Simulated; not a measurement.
## EuAl2Si2: single-point calculation

System: EuAl2Si2 (P-3m1, 5 atoms in the cell).
Method: DFT, PBE, plane waves, PAW, spin-polarised.

The structure derives from an entry of the Crystallography Open Database. Figures and captions count atoms from 1; the log counts them from 0 in places.

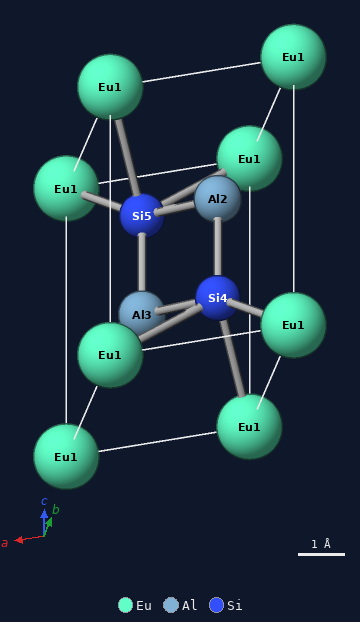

The structure (ball-and-stick view of the cell of the calculation, seen at an oblique angle; atoms are numbered from 1 in the order of the input). An atom can appear more than once, as a periodic image.

Input file:
```yaml
crystal:
  lattice:
    - [4.1948074289, -2.9e-09, 0.0]
    - [-2.097403712, 3.6328097989, 0.0]
    - [0.0, 0.0, 7.0132448582]
  atoms:
    - { symbol: Eu, position: [0.0, 0.0, 0.0], spin: 7.38 }
    - { symbol: Al, position: [0.3333333333, 0.6666666667, 0.633778426] }
    - { symbol: Al, position: [0.6666666667, 0.3333333333, 0.366221574] }
    - { symbol: Si, position: [0.3333333333, 0.6666666667, 0.2651152537] }
    - { symbol: Si, position: [0.6666666667, 0.3333333333, 0.7348847463] }
basis:
  ecutwfc: 420
kpoints:
  mp_grid: { grid: [9, 9, 4] }
hamiltonian:
  xc: pbe
scf:
  occupations: { method: gaussian, width: 0.05 }
  lower_state_search: "off"
  convergence: { dr2_threshold: 0.0001 }
output:
  forces: true
  eigenvalues: true
  stress: true
magnetization:
  spin_polarized: true
```

Hardware: 8 threads of Intel Xeon (Granite Rapids), 32 GiB of memory available, shared host.

Run as:
```bash
dft run input.yaml --threads 8 --pin off --max-ram 14336MiB --backend cpu --events-out ev --progress --plain --runs-dir out
```

Log:
```
Warning: scf.convergence.dr2_threshold = 1e-4 eV is looser than this run's default, which is 1e-7 eV or tighter. The error in the forces grows as the threshold's square root, so leave the key out unless less accurate forces are enough
Warning: output.stress: scf.convergence.dr2_threshold = 1e-4 eV is looser than the 5e-10 eV advised for a printed stress (1e-10 eV for each atom of the cell: 5). What an SCF threshold leaves in a stress goes as its square root, and in the free energy as the threshold itself, and one threshold admits the most on a small cell: of the crystals measured, under no hybrid functional and no lock of the moments, on runs that ended without the residual-converged pass, on stresses that held no estimate of that error, the worst erred by over 100 MPa in a component at 1e-7 eV an atom and by under 5 at 1e-10. Set scf.convergence.dr2_threshold to 5e-10 eV or tighter. The threshold is an SCF's pass mark: one that does not reach it within its budget of iterations ends unconverged, or closes short of it on a stop that the run arms, and scf.convergence.dr2_threshold's page says what that costs each kind of run
Engine: dft, x86_64-unknown-linux-gnu
Pseudopotentials: kind: paw
Pseudopotential: Eu, paw, valence charge 17, recommended cutoff 420 eV (normal), Eu.paw
Pseudopotential: Al, paw, valence charge 3, recommended cutoff 420 eV (normal), Al.paw
Pseudopotential: Si, paw, valence charge 4, recommended cutoff 420 eV (normal), Si.paw
Functional definition: PBE
  parameter kappa = 0.804
  parameter beta = 0.06672455060314922
  exchange = pbe_x(kappa = kappa, mu = beta*pi^2/3)
  correlation = pbe_c(beta = beta)
Crystal: 5 atoms, lattice volume = 106.874 Å³
Basis set: ecut = 420 eV, 2057 PW (Γ), exchange–correlation on 60×60×96 points (8 copies of the dense FFT grid, shifted against one another)
Bands: 25, of which v1, the nominal top of the filled ones, is band 16 counted from 1 (15 counted from 0)
Symmetry: 12 space group operations
Space group: P-3m1 (ITA 164), of the structure as read, at distance tolerance 4.7e-5 Å
Magnetic group: BNS 164.85 (UNI 1315), of the structure as read, at distance tolerance 4.7e-5 Å
k-points: 43 of 324
Non-local potential: Eu, projectors of the file, l = 0: 3, l = 1: 2, l = 2: 2, l = 3: 3
Non-local potential: Al, projectors of the file, l = 0: 2, l = 1: 2, l = 2: 1
Non-local potential: Si, projectors of the file, l = 0: 2, l = 1: 2, l = 2: 2
PAW form: soft (Blöchl's): semilocal exchange-correlation on the pseudo side does not see the compensation charge
PAW one-centre angular grid: Eu, 590 points (default); XC on 64 Gauss nodes
PAW one-centre angular grid: Al, 110 points (default); XC on 64 Gauss nodes
PAW one-centre angular grid: Si, 110 points (default); XC on 64 Gauss nodes
Initial density: superposition of atomic densities (chi_scale 0.1, normalization cell)
Starting moments: Σ|m| = 7.38 μB on 1 of 5 sites
Initial wavefunctions: pseudopotential atomic-orbital guess
Functional: x = pbe(κ = 0.804, μ = 0.2195149727645171), c = pbe(β = 0.06672455060314922)
SCF iter   1: F=—  HF=-11113.136604 eV  |F-HF|=—  |Δ(HF+E_count)|=         —  Δρ=1.85e-1 (↑1.85e-1 ↓1.43e-1)  dr2=3.88e0  dr2_m=2.61e1  M=7.090 μB ∫|m|=7.498 μB  β_m=1.00  ethr=3.10e-3  ⟨swp⟩=6.8  Hψ=11613  notcnv=0
preconditioner: auto → Kerker (q_TF=auto, 2.220 Å⁻¹)  [metal: Δε(μ)=0.038 eV  Ē_g=7.338 eV  σ=0.050 eV  W_gap=0.40  n_scr=22 (ndim 8)  ℏωp=18.3 eV  f_vac=0.000  D(μ)=0.90/eV (n_scr^D=2)]
spin=Collinear: Kerker preconditioning applied to the charge; magnetization (m = ρ↑ − ρ↓) channel mixes plain (no charge-response kernel on spin).
SCF iter   2: F=—  HF=-11107.301849 eV  |F-HF|=—  |Δ(HF+E_count)|=    5.83e0  Δρ=1.87e-2 (↑1.37e-2 ↓1.87e-2)  dr2=1.04e0  dr2_m=1.02e-1  M=6.853 μB ∫|m|=7.100 μB  β_m=0.30  ethr=3.10e-3  ⟨swp⟩=3.3  Hψ=6067  notcnv=0  defer=136
SCF iter   3: F=—  HF=-11111.094266 eV  |F-HF|=—  |Δ(HF+E_count)|=    3.79e0  Δρ=2.72e-2 (↑2.72e-2 ↓1.10e-2)  dr2=1.14e0  dr2_m=2.34e-1  M=6.972 μB ∫|m|=7.243 μB  β_m=1.00  ethr=3.10e-3  ⟨swp⟩=2.4  Hψ=3959  notcnv=0  defer=135
SCF iter   4: F=—  HF=-11112.716981 eV  |F-HF|=—  |Δ(HF+E_count)|=    1.62e0  Δρ=8.58e-2 (↑8.58e-2 ↓3.78e-3)  dr2=8.26e0  dr2_m=1.82e0  M=6.246 μB ∫|m|=6.378 μB  β_m=0.30  ethr=3.10e-3  ⟨swp⟩=3.8  Hψ=5770  notcnv=0  defer=178
SCF iter   5: F=—  HF=-11113.654880 eV  |F-HF|=—  |Δ(HF+E_count)|=   9.38e-1  Δρ=1.22e-2 (↑1.22e-2 ↓6.95e-3)  dr2=6.72e-2  dr2_m=8.57e-2  M=6.908 μB ∫|m|=7.116 μB  β_m=1.00  ethr=3.10e-3  ⟨swp⟩=3.0  Hψ=5080  notcnv=0  defer=134
SCF iter   6: F=—  HF=-11114.321699 eV  |F-HF|=—  |Δ(HF+E_count)|=   6.67e-1  Δρ=2.55e-2 (↑2.55e-2 ↓2.94e-3)  dr2=8.70e-1  dr2_m=1.33e-1  M=6.980 μB ∫|m|=7.229 μB  β_m=1.00  ethr=2.17e-4  ⟨swp⟩=3.5  Hψ=4525  notcnv=0  defer=128
SCF iter   7: F=—  HF=-11114.714720 eV  |F-HF|=—  |Δ(HF+E_count)|=   3.93e-1  Δρ=1.59e-2 (↑1.59e-2 ↓3.16e-3)  dr2=3.73e-1  dr2_m=4.86e-2  M=6.953 μB ∫|m|=7.164 μB  β_m=1.00  ethr=2.17e-4  ⟨swp⟩=3.3  Hψ=5160  notcnv=0  defer=137
SCF iter   8: F=—  HF=-11114.861476 eV  |F-HF|=—  |Δ(HF+E_count)|=   1.47e-1  Δρ=9.77e-3 (↑9.77e-3 ↓2.17e-3)  dr2=1.47e-1  dr2_m=1.84e-2  M=6.932 μB ∫|m|=7.130 μB  β_m=1.00  ethr=2.17e-4  ⟨swp⟩=2.7  Hψ=4453  notcnv=0  defer=137
SCF iter   9: F=—  HF=-11114.907961 eV  |F-HF|=—  |Δ(HF+E_count)|=   4.65e-2  Δρ=3.02e-3 (↑3.02e-3 ↓1.20e-3)  dr2=1.84e-2  dr2_m=1.77e-3  M=6.891 μB ∫|m|=7.090 μB  β_m=0.30  ethr=2.17e-4  ⟨swp⟩=2.9  Hψ=3738  notcnv=0  defer=149
Mixer restart at iter 9: flushing history
spin-set hold released at iteration 9 (site moments contracting): the magnetisation degrees of freedom join the quasi-Newton model from the next iteration; the mixer history was flushed
SCF iter  10: F=—  HF=-11114.925244 eV  |F-HF|=—  |Δ(HF+E_count)|=   1.73e-2  Δρ=5.05e-3 (↑5.05e-3 ↓9.43e-4)  dr2=1.93e-2  dr2_m=8.31e-3  M=6.835 μB ∫|m|=7.036 μB  β_m=0.29  ethr=5.93e-5  ⟨swp⟩=2.6  Hψ=3738  notcnv=0  defer=148
SCF iter  11: F=—  HF=-11114.931053 eV  |F-HF|=—  |Δ(HF+E_count)|=   5.81e-3  Δρ=3.01e-3 (↑3.01e-3 ↓8.56e-4)  dr2=1.67e-2  dr2_m=1.59e-3  M=6.892 μB ∫|m|=7.093 μB  β_m=0.14  ethr=5.93e-5  ⟨swp⟩=2.5  Hψ=3271  notcnv=0  defer=148
SCF iter  12: F=—  HF=-11114.936033 eV  |F-HF|=—  |Δ(HF+E_count)|=   4.98e-3  Δρ=1.21e-3 (↑1.21e-3 ↓6.15e-4)  dr2=4.18e-4  dr2_m=7.84e-4  M=6.860 μB ∫|m|=7.065 μB  β_m=0.61  ethr=5.39e-5  ⟨swp⟩=2.4  Hψ=3113  notcnv=0  defer=148
SCF iter  13: F=—  HF=-11114.940653 eV  |F-HF|=—  |Δ(HF+E_count)|=   4.62e-3  Δρ=7.82e-4 (↑7.82e-4 ↓8.47e-5)  dr2=5.21e-4  dr2_m=1.77e-4  M=6.860 μB ∫|m|=7.069 μB  β_m=0.81  ethr=1.35e-6  ⟨swp⟩=2.0  Hψ=3846  notcnv=0  defer=148
SCF iter  14: F=-11114.940623 eV  HF=-11114.940624 eV  |F-HF|=1.31e-6  |Δ(HF+E_count)|=   2.89e-5  Δρ=3.57e-5 (↑3.57e-5 ↓1.90e-5)  dr2=4.25e-6  dr2_m=3.83e-7  M=6.865 μB ∫|m|=7.075 μB  ethr=3.23e-7  ⟨swp⟩=11.1  Hψ=12047  notcnv=0
SCF 1 converged in 14 iterations: F = -11114.940623 eV  dr2 = 4.25e-6
  greatest PAW one-centre occupation: 1.000 electrons in one spin orbital (limit 2), on the Eu atom at site 0 (counted from 0), in its partial waves of l = 0
```

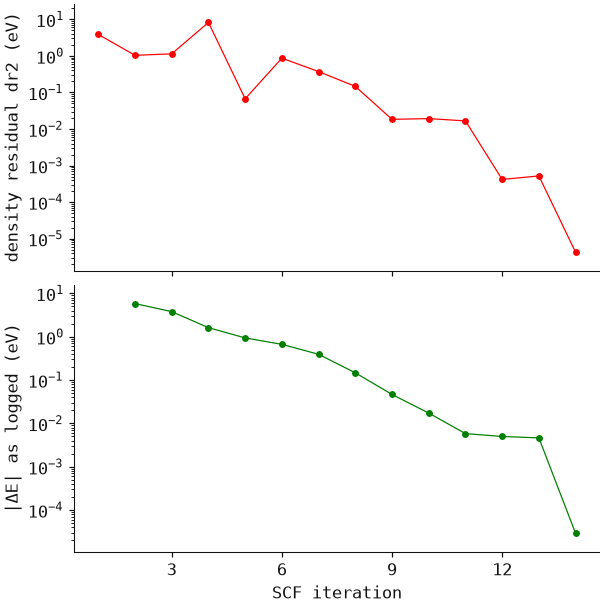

Convergence of the self-consistent field: density residual dr2 and size of the energy change against the SCF iteration. The residual falls unevenly and jumps up by a factor of two or more 2 times on the way down.

```
SCF converged after 14 iterations
Magnetization: 6.8646 μB (18.9323 up, 12.0677 down)
Absolute magnetization: 7.0763 μB (∫|ρ↑−ρ↓|, with the PAW one-centre terms)
Spin contamination: 0.0630 ħ² per cell (⟨S²⟩ above its minimum at these occupations)
Per-site moments (μB) at R_I (Å): [(6.6735038938388, 1.2594790241472127), (-0.004609605805726743, 1.0409614676319847), (-0.004609605805726873, 1.0409614676319847), (-0.02832559734661333, 1.0409614676319847), (-0.02832559734661322, 1.0409614676319847)]
Free energy (F): -11114.940623 eV
Harris-Foulkes:  -11114.940624 eV  (|F-HF|=1.31e-6)
Internal energy: -11114.937809 eV  (E = F + TS)
E sigma→0 (E₀):  -11114.939216 eV
Entropy (-TS):   -0.002814 eV (-0.563 meV/atom)
Fermi energy:    8.307846 eV
--- Per-component energies (eV) ---
  E_band       = -4.000506
  E_kinetic    = 481.759004
  E_local      = -2637.586748  (includes V_loc(G=0)·N_el)
  E_nonlocal   = 536.265197
  E_hartree    = 1100.033176
  E_xc         = -369.614284
  E_vxc        = -357.574559  (∫ρ·V_xc dr)
  E_paw        = -8342.901316  (= ΣΔE_a)
  E_vpaw       = -226.835182  (= ΣTr[D̂ρ^β])
  E_aug_tail   = 0.000009  (compensation charges beyond the density's cutoff)
  E_ewald      = -1882.892847
  E_smearing   = -0.002814  (= −TS)
  E_closure    = -0.000000  (closes the sum)
  Σ components = -11114.940623   (vs F -11114.940623, Δ=0.00e0)
--- Forces (eV/Å), atoms counted from 1 ---
  atom   1  Eu     0.00000000     0.00000000     0.00000000
  atom   2  Al     0.00000000    -0.00000000     0.00167809
  atom   3  Al     0.00000000     0.00000000    -0.00167809
  atom   4  Si     0.00000000    -0.00000000     0.00269241
  atom   5  Si    -0.00000000     0.00000000    -0.00269241
  max |Σ_I F_I| component: 3.70e-17 eV/Å
--- Stress (GPa, compression-positive) ---
       -0.029069      -0.000000       0.000000
       -0.000000      -0.029069      -0.000000
        0.000000      -0.000000      -0.034623
  P = ⅓ Tr σ = -0.0309 GPa (-0.309 kbar)
--- Band table (eV; the first three rows and the last of 86) ---
  k-point 0 ↑: bands = ["-32.7625", "-11.6083", "-11.4296", "-11.4296", "-2.1526", "0.2153", "3.2149", "6.6571", "6.6571", "7.6770", "7.6770", "7.6906", "7.8901", "8.0439", "8.0439", "8.1573", "8.3677", "8.9197", "8.9197", "9.1612", "9.6792", "9.7857", "9.7857", "10.5356", "10.5356"]
  k-point 1 ↑: bands = ["-32.7625", "-11.6089", "-11.4296", "-11.4296", "-2.0154", "-0.1893", "3.9113", "6.7768", "6.7768", "7.1218", "7.5898", "7.5898", "7.8641", "8.0508", "8.0508", "8.1543", "8.1573", "8.4700", "8.4700", "8.6116", "9.7236", "9.7236", "10.2962", "10.9516", "10.9516"]
  k-point 2 ↑: bands = ["-32.7625", "-11.6096", "-11.4296", "-11.4296", "-1.8259", "-0.5865", "5.0455", "5.8664", "6.9823", "6.9823", "7.3865", "7.3865", "7.9074", "8.0578", "8.0578", "8.0982", "8.1573", "8.2268", "8.2268", "8.5088", "9.5367", "9.5367", "10.4369", "12.0194", "12.0563"]
  k-point 42 ↓: bands = ["-29.7339", "-9.3643", "-9.3643", "-9.3199", "0.3387", "0.3387", "3.1784", "3.1784", "4.3828", "5.3640", "6.5230", "6.5230", "9.7994", "9.7994", "11.6993", "11.8467", "12.2569", "12.2569", "12.7024", "12.7024", "12.7670", "12.8458", "13.1631", "13.4885", "13.4885"]
```

Key numbers:

| quantity | value |
| --- | --- |
| outcome | converged |
| space group (tolerance 0.01 Å) | P-3m1 (164) |
| electrons treated | 31 |
| free energy | −11114.9406 eV |
| Fermi energy | 8.308 eV |
| gap on the k-point mesh | none (metallic) |
| net moment of the cell | 6.86 μB |
| integrated absolute moment | 7.08 μB |
| pressure | −0.03 GPa |
| largest force (length of the vector) | 0.003 eV/Å |
| wall time | 2 s (CPU time 13 s) |
| peak memory | 0.64 GiB |

Settings chosen away from the usual ones: scf.convergence.dr2_threshold set to 0.0001. These settings are looser than, or depart from, a standard set-up, so the numbers are not reference values for this system. The program warns: the SCF threshold is loose for the printed forces; the SCF threshold is looser than advised for the printed stress.
